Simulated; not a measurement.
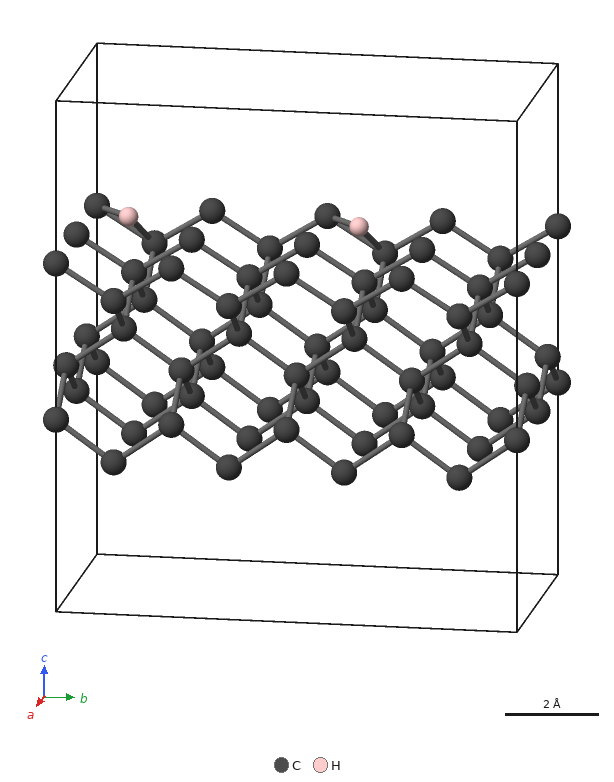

The starting structure (ball-and-stick view of the 1 × 2 repeat of the cell, with the vacuum cut short, seen slightly off an axis). Near neighbours in the crystal (not all of them lie inside the picture): C has 2 C at 1.48 to 1.55 Å; C has 4 C at 1.48 to 1.57 Å; C has 4 C at 1.48 to 1.57 Å and 1 H at 1.23 Å; C has 2 C at 1.48 Å and 1 H at 1.19 Å; H has 2 C at 1.19 to 1.23 Å.

Geometry relaxation of C24H (part 1 of 4)

System: C24H (slab, 25 atoms in the cell).
Method: DFT PBE, scalar-relativistic, plane waves, PAW, PAW set soft_1, spin-polarised.

The structure derives from an entry of the Crystallography Open Database. The input holds or restrains some coordinates.

Output
```
Engine: dft, x86_64-unknown-linux-gnu
Pseudopotentials: kind: paw
Pseudopotential: C, paw, valence charge 4, recommended cutoff 420 eV (normal), [file]
Pseudopotential: H, paw, valence charge 1, recommended cutoff 420 eV (normal), [file]
Functional definition: PBE
  parameter kappa = 0.804
  parameter beta = 0.06672455060314922
  exchange = pbe_x(kappa = kappa, mu = beta*pi^2/3)
  correlation = pbe_c(beta = beta)
Crystal: 25 atoms, lattice volume = 507.062 Å³
Basis set: ecut = 420 eV, 9935 PW (Γ), exchange–correlation on 72×72×270 points (8 copies of the dense FFT grid, shifted against one another)
Bands: 74, of which v1, the nominal top of the filled ones, is band 49 counted from 1 (48 counted from 0)
Symmetry: 1 space group operations
k-points: 13 of 25 (time reversal used)
Non-local potential: C, projectors of the file, l = 0: 2, l = 1: 2, l = 2: 1
Non-local potential: H, projectors of the file, l = 0: 2, l = 1: 1
PAW form: soft (Blöchl's): semilocal exchange-correlation on the pseudo side does not see the compensation charge
PAW one-centre angular grid: C, 110 points (default); XC on 64 Gauss nodes
PAW one-centre angular grid: H, 110 points (default); XC on 64 Gauss nodes
Initial density: superposition of atomic densities (neutral atoms: chi_scale 0, normalization atom)
Starting moments: Σ|m| = 1 μB on 1 of 25 sites
Initial wavefunctions: pseudopotential atomic-orbital guess
Functional: x = pbe(κ = 0.804, μ = 0.2195149727645171), c = pbe(β = 0.06672455060314922)
```

The PBE relaxation behind this (25 atoms in its input) took 7.4 min (wall time) on 2 threads of Intel Xeon Platinum 8488C (Sapphire Rapids), with a peak memory of 1.3 GiB. Command: `dft run input.yaml --threads 2 --pin off --max-ram 6144MiB --backend cpu --events-out ev --progress --plain --runs-dir out`. The host was shared with other jobs. The program was a development build.
